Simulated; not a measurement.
# AgI: electron bands

AgI in the cubic space group F4̄3m, with a = 6.473 Å. These bands were computed with RPBE (a plane-wave cutoff of 420 eV and 8 × 8 × 8 k-points). Zero is the top of the valence band.

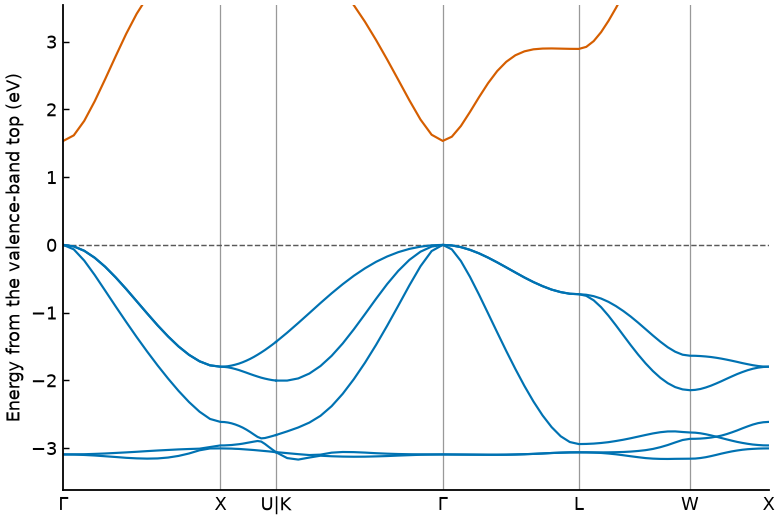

Both band edges lie at Γ on this path. The gap is 1.53 eV and direct on this path, to within 0.01 eV. The uppermost set of filled bands, five in number, spans 3.2 eV on these lines. RPBE as a rule gives too small a gap, so the measured one is probably larger. The run leaves out spin–orbit coupling, which for I splits and shifts bands noticeably.

| point | highest filled (eV) | lowest empty (eV) | difference (eV) |
| --- | --- | --- | --- |
| Γ | 0.00 | 1.53 | 1.53 |
| X | −1.80 | 3.79 | 5.59 |
| U | −1.43 | 4.06 | 5.49 |
| K | −1.43 | 4.06 | 5.49 |
| L | −0.73 | 2.89 | 3.62 |
| W | −1.64 | 4.84 | 6.48 |

Some of these levels lie outside the frame of the plot.

Measured cost: 12 s on 2 threads of Arm Neoverse V2, shared host (SCF, bands and DOS, RPBE, AgI, 2 atoms, k-mesh 8×8×8, cutoff 420 eV, dense mesh 14×14×14).
